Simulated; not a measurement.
# The complex V_N-V_Al in AlN (F-43m) at charge 0

How does the lattice of AlN (F-43m) respond to V_N-V_Al at charge 0, and which states lie at the filling edge? The model is a cell of 54 host atoms with 1 N and 1 Al taken out.

Program: an electronic-structure code. Level of theory: plane-wave PAW DFT, r2SCAN; relaxation and single points of a defect supercell. Results are calculated unless marked as measured.

### Step 1. The structure

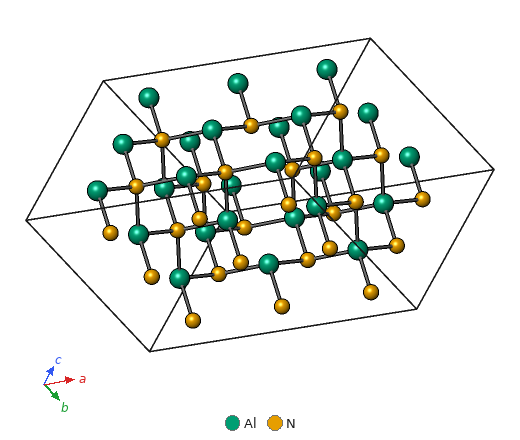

The cell as given, from a free direction (aluminium teal, nitrogen orange).

The cell holds 52 atoms: 26 Al and 26 N. Cell: a = 9.269 Å, b = 9.269 Å, c = 9.269 Å, α = 60.0°, β = 60.0°, γ = 60.0°. It derives from AlN (space group F-43m). Nearest the centre at fractional (0.375, 0.375, 0.542): Al27 at 2.38 Å, Al31 at 2.38 Å, Al43 at 2.38 Å, N12 at 2.38 Å, N24 at 2.38 Å, N28 at 2.38 Å, N16 at 3.23 Å, N10 at 3.23 Å.

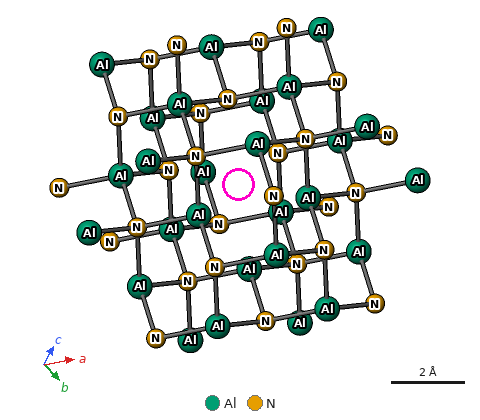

The atoms within 5 Å of the centre. A ring marks the centre wherever it is empty.

As a file:

```xyz
52
Lattice="0.0000 6.5542 6.5542 6.5542 0.0000 6.5542 6.5542 6.5542 0.0000" Properties=species:S:1:pos:R:3 pbc="T T T"
Al    0.0000    0.0000    0.0000
N     1.0924    1.0924    1.0924
Al    2.1847    2.1847    0.0000
N     3.2771    3.2771    1.0924
Al    4.3695    4.3695    0.0000
N     5.4618    5.4618    1.0924
Al    2.1847    0.0000    2.1847
N     3.2771    1.0924    3.2771
Al    4.3695    2.1847    2.1847
N     5.4618    3.2771    3.2771
Al    6.5542    4.3695    2.1847
N     7.6466    5.4618    3.2771
Al    4.3695    0.0000    4.3695
N     5.4618    1.0924    5.4618
Al    6.5542    2.1847    4.3695
N     7.6466    3.2771    5.4618
Al    8.7389    4.3695    4.3695
N     9.8313    5.4618    5.4618
Al    0.0000    2.1847    2.1847
N     1.0924    3.2771    3.2771
Al    2.1847    4.3695    2.1847
N     3.2771    5.4618    3.2771
Al    4.3695    6.5542    2.1847
N     5.4618    7.6466    3.2771
Al    2.1847    2.1847    4.3695
N     3.2771    3.2771    5.4618
Al    4.3695    4.3695    4.3695
N     7.6466    7.6466    5.4618
Al    4.3695    2.1847    6.5542
N     5.4618    3.2771    7.6466
Al    6.5542    4.3695    6.5542
N     7.6466    5.4618    7.6466
Al    8.7389    6.5542    6.5542
N     9.8313    7.6466    7.6466
Al    0.0000    4.3695    4.3695
N     1.0924    5.4618    5.4618
Al    2.1847    6.5542    4.3695
N     3.2771    7.6466    5.4618
Al    4.3695    8.7389    4.3695
N     5.4618    9.8313    5.4618
Al    2.1847    4.3695    6.5542
N     3.2771    5.4618    7.6466
Al    4.3695    6.5542    6.5542
N     5.4618    7.6466    7.6466
Al    6.5542    8.7389    6.5542
N     7.6466    9.8313    7.6466
Al    4.3695    4.3695    8.7389
N     5.4618    5.4618    9.8313
Al    6.5542    6.5542    8.7389
N     7.6466    7.6466    9.8313
Al    8.7389    8.7389    8.7389
N     9.8313    9.8313    9.8313
```

Screening for the image-charge correction: ε∞ = 4.64, ε0 = 8.51, computed on the host (DFPT, PBEsol, on the r2SCAN cell), and a cell off the functional's own equilibrium shifts the ionic part.

The cell's shortest repeat is 9.3 Å.

Spin is on, and the cell's moment is fixed at 2 μB.

### Step 2. Relaxing the atoms, r2SCAN

Each atom starts 0.05 Å or so off its site in a random direction: a symmetric start keeps its symmetry, and would miss off-centre moves and Jahn–Teller distortions. Forces are taken at one point at (¼, ¼, ¼). The moment is locked at 2 μB to get this spin state; other moments, where tried, are runs of their own.

The input, q0_M2.relax/input.yaml:

```yaml
crystal:
  lattice:
    - [0.0, 6.55418986, 6.55418986]
    - [6.55418986, 0.0, 6.55418986]
    - [6.55418986, 6.55418986, 0.0]
  atoms:
    - { symbol: Al, position: [0.0, 0.0, 0.0] }
    - { symbol: "N", position: [0.08333333, 0.08333333, 0.08333333] }
    - { symbol: Al, position: [0.0, 0.0, 0.33333333] }
    - { symbol: "N", position: [0.08333333, 0.08333333, 0.41666667] }
    - { symbol: Al, position: [0.0, 0.0, 0.66666667] }
    - { symbol: "N", position: [0.08333333, 0.08333333, 0.75] }
    - { symbol: Al, position: [0.0, 0.33333333, 0.0] }
    - { symbol: "N", position: [0.08333333, 0.41666667, 0.08333333] }
    - { symbol: Al, position: [0.0, 0.33333333, 0.33333333] }
    - { symbol: "N", position: [0.08333333, 0.41666667, 0.41666667] }
    - { symbol: Al, position: [0.0, 0.33333333, 0.66666667] }
    - { symbol: "N", position: [0.08333333, 0.41666667, 0.75] }
    - { symbol: Al, position: [0.0, 0.66666667, 0.0] }
    - { symbol: "N", position: [0.08333333, 0.75, 0.08333333] }
    - { symbol: Al, position: [0.0, 0.66666667, 0.33333333] }
    - { symbol: "N", position: [0.08333333, 0.75, 0.41666667] }
    - { symbol: Al, position: [0.0, 0.66666667, 0.66666667] }
    - { symbol: "N", position: [0.08333333, 0.75, 0.75] }
    - { symbol: Al, position: [0.33333333, 0.0, 0.0] }
    - { symbol: "N", position: [0.41666667, 0.08333333, 0.08333333] }
    - { symbol: Al, position: [0.33333333, 0.0, 0.33333333] }
    - { symbol: "N", position: [0.41666667, 0.08333333, 0.41666667] }
    - { symbol: Al, position: [0.33333333, 0.0, 0.66666667] }
    - { symbol: "N", position: [0.41666667, 0.08333333, 0.75] }
    - { symbol: Al, position: [0.33333333, 0.33333333, 0.0] }
    - { symbol: "N", position: [0.41666667, 0.41666667, 0.08333333] }
    - { symbol: Al, position: [0.33333333, 0.33333333, 0.33333333] }
    - { symbol: "N", position: [0.41666667, 0.41666667, 0.75] }
    - { symbol: Al, position: [0.33333333, 0.66666667, 0.0] }
    - { symbol: "N", position: [0.41666667, 0.75, 0.08333333] }
    - { symbol: Al, position: [0.33333333, 0.66666667, 0.33333333] }
    - { symbol: "N", position: [0.41666667, 0.75, 0.41666667] }
    - { symbol: Al, position: [0.33333333, 0.66666667, 0.66666667] }
    - { symbol: "N", position: [0.41666667, 0.75, 0.75] }
    - { symbol: Al, position: [0.66666667, 0.0, 0.0] }
    - { symbol: "N", position: [0.75, 0.08333333, 0.08333333] }
    - { symbol: Al, position: [0.66666667, 0.0, 0.33333333] }
    - { symbol: "N", position: [0.75, 0.08333333, 0.41666667] }
    - { symbol: Al, position: [0.66666667, 0.0, 0.66666667] }
    - { symbol: "N", position: [0.75, 0.08333333, 0.75] }
    - { symbol: Al, position: [0.66666667, 0.33333333, 0.0] }
    - { symbol: "N", position: [0.75, 0.41666667, 0.08333333] }
    - { symbol: Al, position: [0.66666667, 0.33333333, 0.33333333] }
    - { symbol: "N", position: [0.75, 0.41666667, 0.41666667] }
    - { symbol: Al, position: [0.66666667, 0.33333333, 0.66666667] }
    - { symbol: "N", position: [0.75, 0.41666667, 0.75] }
    - { symbol: Al, position: [0.66666667, 0.66666667, 0.0] }
    - { symbol: "N", position: [0.75, 0.75, 0.08333333] }
    - { symbol: Al, position: [0.66666667, 0.66666667, 0.33333333] }
    - { symbol: "N", position: [0.75, 0.75, 0.41666667] }
    - { symbol: Al, position: [0.66666667, 0.66666667, 0.66666667] }
    - { symbol: "N", position: [0.75, 0.75, 0.75] }
  host:
    repeats: [3, 3, 3]
    atoms:
      - { symbol: Al, position: [0.0, 0.0, 0.0] }
      - { symbol: "N", position: [0.25, 0.25, 0.25] }
basis:
  ecutwfc: 500
  xc_grid: 2
hamiltonian:
  xc: r2scan
  pseudopotentials: { kind: paw, paw: { folder: soft_1 } }
kpoints:
  mp_grid: { grid: [1, 1, 1], shift: [0.25, 0.25, 0.25] }
magnetization:
  spin_polarized: true
  initial_magnetization: 2
  spin_locking: { lock_magnetization: hard }
scf:
  occupations: { method: fixed }
  max_iter: 80
output:
  forces: true
  charged_corrections:
    epsilon: 4.64
    static_epsilon: 8.51
    defect_position: [0.375, 0.375, 0.541667]
relax:
  f_tol: 0.02
  max_steps: 80
  random_displacement: { amplitude: 0.05, seed: 3565 }
checkpoint:
  write: "../q0_M2.relax.run"
  compress: false
  write_wavefunctions: true
  write_every: 100000
```

On the command line:

```sh
$ dft run input.yaml --threads 4 --pin off --max-ram 7536MiB --backend cpu --events-out ev --progress --plain --runs-dir out
```

Numbers of over 12 decimals in the logs are rounded to 6 here.

The log of the run:

```text
[... repeated set-up lines and file paths are left out, and long positions are rounded to six places ...]
Warning: This run holds its total moment fixed (magnetization.spin_locking.lock_magnetization: hard) and mixes its density by anderson or broyden (scf.mixing.algorithm, typed or taken by auto). [...]
Engine: dft, aarch64-unknown-linux-gnu
Pseudopotentials: kind: paw
Pseudopotential: Al, paw, valence charge 3, recommended cutoff 500 eV (meta_gga), soft_1/Al.paw
Pseudopotential: N, paw, valence charge 5, recommended cutoff 500 eV (meta_gga), soft_1/N.paw
Functional definition: r2SCAN
  parameter k0 = 0.174
  parameter k1 = 0.065
  parameter a1 = 4.9479
  exchange = r2scan_x(k0 = k0, k1 = k1, a1 = a1)
  correlation = r2scan_c
Crystal: 52 atoms, lattice volume = 563.102 Å³
Basis set: ecut = 500 eV, 14331 PW (Γ), exchange–correlation on 144×144×144 points (8 copies of the dense FFT grid, shifted against one another)
Bands: 157, of which v1, the nominal top of the filled ones, is band 104 counted from 1 (103 counted from 0)
Symmetry: 1 space group operations
k-points: 1
Non-local potential: Al, projectors of the file, l = 0: 2, l = 1: 2, l = 2: 1
Non-local potential: N, projectors of the file, l = 0: 2, l = 1: 2, l = 2: 1
PAW form: soft (Blöchl's): semilocal exchange-correlation on the pseudo side does not see the compensation charge
PAW frozen core: Al, regenerated for the run's functional (the file was generated under x = pbe(κ = 0.804, μ = 0.219515), c = pbe(β = 0.066725))
PAW frozen core: N, regenerated for the run's functional (the file was generated under x = pbe(κ = 0.804, μ = 0.219515), c = pbe(β = 0.066725))
PAW one-centre angular grid: Al, 302 points (default); XC on 160 Gauss nodes
PAW one-centre angular grid: N, 302 points (default); XC on 160 Gauss nodes
Initial density: superposition of atomic densities (chi_scale 0.1, normalization cell, long waves kept (reshape's long-wave potential 0.13 eV rms))
Starting moments: Σ|m| = 2 μB on 52 of 52 sites
Initial wavefunctions: pseudopotential atomic-orbital guess
Functional: x = r2scan, c = r2scan; τ floored in thin density (d = 2e-4 eV/Å³)
SCF iter   1: F=—  HF=-24155.077295 eV  |F-HF|=—  |Δ(HF+E_count)|=         —  Δρ=6.75e-2 (↑6.64e-2 ↓6.75e-2)  dr2=1.26e2  dr2_τ=3.55e0  dr2_m=3.91e-1  M=2.000 μB ∫|m|=2.017 μB  β_m=1.20  ethr=3.10e-3  ⟨swp⟩=5.0  Hψ=1038  notcnv=0  defer=98
preconditioner: auto → Resta (q_TF=auto, 2.311 Å⁻¹)  ε∞=3.3  [insulator: Δε(μ)=0.119 eV  Ē_g=14.930 eV  n_scr=112 (ndim 8)  ℏωp=22.6 eV  f_vac=0.000  ε∞_Penn≈3.3]
spin=Collinear: Resta preconditioning applied to the charge; magnetization (m = ρ↑ − ρ↓) channel mixes plain (no charge-response kernel on spin).
SCF iter   2: F=—  HF=-24130.882340 eV  |F-HF|=—  |Δ(HF+E_count)|=    2.42e1  Δρ=3.46e-2 (↑3.46e-2 ↓3.42e-2)  dr2=3.40e1  dr2_τ=2.80e-1  dr2_m=7.90e-3  M=2.000 μB ∫|m|=2.187 μB  β_m=1.20  ethr=3.10e-3  ⟨swp⟩=3.0  Hψ=549  notcnv=0  defer=102  κ⁻¹=1.0e0(r=1)
SCF iter   3: F=—  HF=-24127.036258 eV  |F-HF|=—  |Δ(HF+E_count)|=    3.85e0  Δρ=1.92e-2 (↑1.75e-2 ↓1.92e-2)  dr2=4.68e0  dr2_τ=5.28e-2  dr2_m=7.59e-2  M=2.000 μB ∫|m|=2.264 μB  β_m=1.20  ethr=3.10e-3  ⟨swp⟩=3.0  Hψ=493  notcnv=0  defer=102  κ⁻¹=7.2e-2(r=2)
SCF iter   4: F=—  HF=-24127.654250 eV  |F-HF|=—  |Δ(HF+E_count)|=   6.18e-1  Δρ=1.52e-2 (↑1.25e-2 ↓1.52e-2)  dr2=3.23e0  dr2_τ=2.91e-2  dr2_m=5.91e-2  M=2.000 μB ∫|m|=2.305 μB  β_m=1.20  ethr=2.25e-3  ⟨swp⟩=2.0  Hψ=437  notcnv=0  defer=102  κ⁻¹=9.2e-3(r=3)
SCF iter   5: F=—  HF=-24127.699745 eV  |F-HF|=—  |Δ(HF+E_count)|=   4.55e-2  Δρ=8.82e-3 (↑8.79e-3 ↓8.82e-3)  dr2=1.43e0  dr2_τ=1.26e-2  dr2_m=1.60e-3  M=2.000 μB ∫|m|=2.293 μB  β_m=1.20  ethr=1.55e-3  ⟨swp⟩=2.5  Hψ=365  notcnv=0  defer=102  κ⁻¹=6.2e-3(r=4)
SCF iter   6: F=—  HF=-24127.751060 eV  |F-HF|=—  |Δ(HF+E_count)|=   5.13e-2  Δρ=5.12e-3 (↑3.44e-3 ↓5.12e-3)  dr2=3.06e-1  dr2_τ=4.67e-3  dr2_m=2.24e-2  M=2.000 μB ∫|m|=2.319 μB  β_m=1.20  ethr=6.87e-4  ⟨swp⟩=2.5  Hψ=328  notcnv=0  defer=102  κ⁻¹=7.1e-4(r=5)
SCF iter   7: F=—  HF=-24127.791778 eV  |F-HF|=—  |Δ(HF+E_count)|=   4.07e-2  Δρ=2.70e-3 (↑1.51e-3 ↓2.70e-3)  dr2=9.39e-2  dr2_τ=8.47e-4  dr2_m=6.16e-3  M=2.000 μB ∫|m|=2.296 μB  β_m=1.20  ethr=1.47e-4  ⟨swp⟩=2.5  Hψ=456  notcnv=0  defer=102  κ⁻¹=3.7e-4(r=6)
SCF iter   8: F=—  HF=-24127.797592 eV  |F-HF|=—  |Δ(HF+E_count)|=   5.81e-3  Δρ=8.19e-4 (↑6.80e-4 ↓8.19e-4)  dr2=8.16e-3  dr2_τ=1.28e-4  dr2_m=3.47e-4  M=2.000 μB ∫|m|=2.284 μB  β_m=1.20  ethr=4.51e-5  ⟨swp⟩=3.0  Hψ=402  notcnv=0  defer=102  κ⁻¹=1.1e-4(r=7)
SCF iter   9: F=—  HF=-24127.799079 eV  |F-HF|=—  |Δ(HF+E_count)|=   1.49e-3  Δρ=4.77e-4 (↑4.47e-4 ↓4.77e-4)  dr2=3.57e-3  dr2_τ=3.90e-5  dr2_m=2.93e-5  M=2.000 μB ∫|m|=2.278 μB  β_m=1.20  ethr=3.92e-6  ⟨swp⟩=2.0  Hψ=491  notcnv=0  defer=102  κ⁻¹=2.3e-5(r=8)
SCF iter  10: F=—  HF=-24127.799689 eV  |F-HF|=—  |Δ(HF+E_count)|=   6.10e-4  Δρ=3.25e-4 (↑2.10e-4 ↓3.25e-4)  dr2=1.14e-3  dr2_τ=2.36e-5  dr2_m=1.21e-4  M=2.000 μB ∫|m|=2.275 μB  β_m=1.20  ethr=1.71e-6  ⟨swp⟩=2.0  Hψ=404  notcnv=0  defer=102  κ⁻¹=1.7e-5(r=8)
[...]
relax step   3: F+E_penalty+E_count = -24129.57657340 eV  Δ(F+E_penalty+E_count) = -4.761e-1 eV  max|allowed force component| = 2.129e-1 eV/Å  Δτ_max = 0.0966 Å  (9 SCF iters, dr2 threshold 6.71e-5 eV, accepted)
relax step   4: F+E_penalty+E_count = -24129.59716025 eV  Δ(F+E_penalty+E_count) = -2.059e-2 eV  max|allowed force component| = 1.507e-1 eV/Å  Δτ_max = 0.0486 Å  (9 SCF iters, dr2 threshold 2.83e-6 eV, accepted)
relax step   5: F+E_penalty+E_count = -24129.60681120 eV  Δ(F+E_penalty+E_count) = -9.651e-3 eV  max|allowed force component| = 4.743e-2 eV/Å  Δτ_max = 0.0206 Å  (10 SCF iters, dr2 threshold 1.42e-6 eV, accepted)
[...]
relax step   6: F+E_penalty+E_count = -24129.60755524 eV  Δ(F+E_penalty+E_count) = -7.440e-4 eV  max|allowed force component| = 1.110e-2 eV/Å  Δτ_max = 0.0053 Å  (10 SCF iters, accepted)
NSCF: frozen V_eff on 1 k-points
the band table was solved once a step of the walk had ended and its energy, with any forces and stress, was formed, with the checks that follow a solve (1933 applications of the Hamiltonian). They found nothing against the state; [...]
iter 1 solved again at ethr=7.47e-12 eV; its pass at ethr=3.10e-3 eV (dr2=1.55e-8 eV) is discarded
SCF iter   1: F=—  HF=-24129.607555 eV  |F-HF|=—  |Δ(HF+E_count)|=         —  Δρ=1.16e-6 (↑9.47e-7 ↓1.16e-6)  dr2=1.55e-8  dr2_τ=2.51e-10  dr2_m=7.34e-10  M=2.000 μB ∫|m|=2.292 μB  β_m=1.20  ethr=7.47e-12  ⟨swp⟩=1.0  Hψ=876  notcnv=0
SCF iter   2: F=-24129.607555 eV  HF=-24129.607555 eV  |F-HF|=2.20e-9  |Δ(HF+E_count)|=   3.96e-9  Δρ=7.93e-7 (↑6.91e-7 ↓7.93e-7)  dr2=8.78e-9  dr2_τ=7.71e-11  dr2_m=1.16e-10  M=2.000 μB ∫|m|=2.292 μB  ethr=7.47e-12  ⟨swp⟩=2.5  Hψ=609  notcnv=0
SCF 7 converged in 2 iterations: F = -24129.607555 eV  dr2 = 8.78e-9
NSCF: frozen V_eff on 1 k-points
the band table was solved once a step of the walk had ended and its energy, with any forces and stress, was formed, with the checks that follow a solve (1276 applications of the Hamiltonian). They found nothing against the state; [...]
SCF converged after 2 iterations
Stability not checked: this state was not tested for a lower state beside it, because the mixer in use, unlike msr1, does not test its closes by its own steps (another_mixer; see scf.mixing.algorithm and scf.lower_state_search)
Magnetization: 2.0000 μB (105.0000 up, 103.0000 down)
Absolute magnetization: 2.2970 μB (∫|ρ↑−ρ↓|, with the PAW one-centre terms)
Spin contamination: 0.0258 ħ² per cell (⟨S²⟩ above its minimum at these occupations)
Per-site moments (μB) at R_I (Å): [(1.963479071056281e-5, 0.779365), (-0.00204093, 0.774259), (7.246967915756084e-5, 0.774259), [... 49 left out ...]
Free energy (F): -24129.607555 eV
Harris-Foulkes:  -24129.607555 eV  (|F-HF|=2.20e-9)
Internal energy: -24129.607555 eV  (E = F + TS)
E sigma→0 (E₀):  -24129.607555 eV
Fermi energy:    7.153608 (↑ 7.130056, ↓ 7.153608) eV
--- Per-component energies (eV) ---
  E_band       = 211.853181
  E_kinetic    = 4092.852117
  E_local      = -5950.283515  (includes V_loc(G=0)·N_el)
  E_nonlocal   = 1135.699781
  E_hartree    = 2232.017350
  E_xc         = -2496.033629
  E_vxc        = -3053.833744  (∫ρ·V_xc dr)
  E_paw        = -15729.491269  (= ΣΔE_a)
  E_vpaw       = -639.665738  (= ΣTr[D̂ρ^β])
  E_aug_tail   = -0.000193  (compensation charges beyond the density's cutoff)
  E_vtau       = 163.049606  (kinetic-family band-sum trace: ∫τ·v_τ [+ j·A + Jᵃ·Aᵃ] dr)
  E_ewald      = -7412.036701
  E_core_change = -2.331495  (= ΣΔE_core)
  E_smearing   = -0.000000  (= −TS)
  E_closure    = 0.000000  (closes the sum)
  Σ components = -24129.607555   (vs F -24129.607555, Δ=0.00e0)
--- Forces (eV/Å), atoms counted from 1 ---
  atom   1  Al    -0.00284179     0.00170096     0.00008834
  atom   2  N      0.00493165    -0.00163834    -0.00536759
  [... 9 atoms left out ...]
  atom  12  N      0.00102694     0.00208410     0.00196125
  [... 3 atoms left out ...]
  atom  16  N      0.00384386    -0.00562575    -0.00148731
  [... 7 atoms left out ...]
  atom  24  N      0.00349852    -0.00077050    -0.00199071
  [... 2 atoms left out ...]
  atom  27  Al     0.00467592     0.00544460     0.00369158
  atom  28  N      0.00760877     0.00303765    -0.00241120
  [... 2 atoms left out ...]
  atom  31  Al    -0.00701460     0.00044594    -0.00227546
  [... 1 atom left out ...]
  atom  33  Al     0.00213378    -0.00782659     0.00509721
  [... 5 atoms left out ...]
  atom  39  Al    -0.00094658    -0.00055701     0.00242466
  [... 3 atoms left out ...]
  atom  43  Al    -0.00343645    -0.00149362    -0.00170419
  [... 1 atom left out ...]
  atom  45  Al    -0.01065474     0.00967770     0.00664617
  [... 7 atoms left out ...]
  max |Σ_I F_I| component: 4.95e-3 eV/Å
--- Band table (eV) ---
  k-point 0 ↑: bands = ["-9.3825", "-8.6696", "-8.2876", "-8.2621", [... 149 left out ...] "17.4989", "17.5555", "17.9205", "18.0338"]
  k-point 0 ↓: bands = ["-9.3224", "-8.6024", "-8.2440", "-8.2128", [... 149 left out ...] "17.5384", "17.6276", "17.9787", "18.0853"]
--- Relaxed structure (6 steps of the walk, 6 accepted, 0 SCFs on fresh bases) ---
  F+E_penalty+E_count = -24129.60755524 eV   max|allowed force component| = 1.110e-2 eV/Å
  atoms:
    - { symbol: Al, position: [-0.000262, 0.000961, -0.000373] }
    - { symbol: N, position: [0.082465, 0.083571, 0.085055] }
    [... 9 atoms left out ...]
    - { symbol: N, position: [0.056688, 0.425931, 0.760024] }
    [... 3 atoms left out ...]
    - { symbol: N, position: [0.085114, 0.749104, 0.416187] }
    [... 7 atoms left out ...]
    - { symbol: N, position: [0.424735, 0.058022, 0.759939] }
    [... 2 atoms left out ...]
    - { symbol: Al, position: [0.335086, 0.336333, 0.333212] }
    - { symbol: N, position: [0.426248, 0.427398, 0.761777] }
    [... 2 atoms left out ...]
    - { symbol: Al, position: [0.335339, 0.663198, 0.332451] }
    [... 1 atom left out ...]
    - { symbol: Al, position: [0.330834, 0.669830, 0.665420] }
    [... 5 atoms left out ...]
    - { symbol: Al, position: [0.666723, 0.003043, 0.665505] }
    [... 3 atoms left out ...]
    - { symbol: Al, position: [0.661884, 0.336595, 0.332473] }
    [... 1 atom left out ...]
    - { symbol: Al, position: [0.668634, 0.331997, 0.665394] }
    [... 7 atoms left out ...]
```

Wall time 3.4 min (4 threads of Arm Neoverse N1, shared host); peak memory 1.7 GiB; 14 min of CPU time.

(Part 1 of 2 ends here.)

[Logs are printed without paths, hosts, clocks, repeated set-up lines and the standing remarks that a program may print on its own settings, such as how far it seeks lower states.]

[Hosts, paths, dates, database ids (printed as entryN), source tags and the programs' standing remarks are cut or masked in the printed files.]

[A defect's name tells the site on which it was built; relaxed atoms can leave that site.]

[For some hosts the program warned that the k-mesh of the response run may be too coarse for force constants and the static dielectric constant; such warnings are not shown here.]
